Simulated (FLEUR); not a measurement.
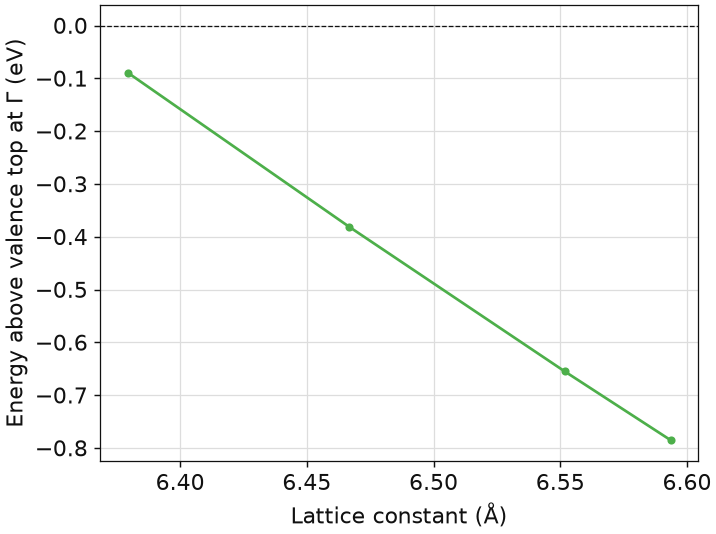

Lowest conduction level at Γ, counted from the valence-band top at Γ. A negative value at Γ means that the s-like level, then filled, lies under the p-like triplet: the bands are inverted and there is no gap.

System: diamond-type Sn, space group Fd-3m (No. 227), 2 atoms in the primitive cell. The cell is scaled uniformly. Method: RPBE, all-electron, no spin polarisation, no spin-orbit coupling, 7×7×7 k mesh, Fermi-Dirac smearing of 0.05 eV (FLEUR).

Q: How does this level move from a = 6.379 Å to a = 6.594 Å?

A: Γ falls by 0.69 eV.

Q: What is the deformation potential dE/d ln V?

A: A straight line against ln V has a slope of −7.0 eV at Γ.

The values:
```csv
cell,Γ (eV)
a = 6.379 Å,−0.09
a = 6.467 Å,−0.38
a = 6.552 Å,−0.66
a = 6.594 Å,−0.79
```

Spin-orbit coupling is left out, which matters for Sn. This isn't the form of Sn at room conditions, which is tetragonal (white tin).

Time and hardware: 4 timed runs behind this (RPBE equation of state; inputs of 2 atoms) took 30 to 34 s of wall time each, on one thread of Arm Neoverse V2. Launch command: `inpgen -f crystal.txt -profile fastHighL; fleur_MPI`. The hosts were shared with other jobs, which can slow a run.
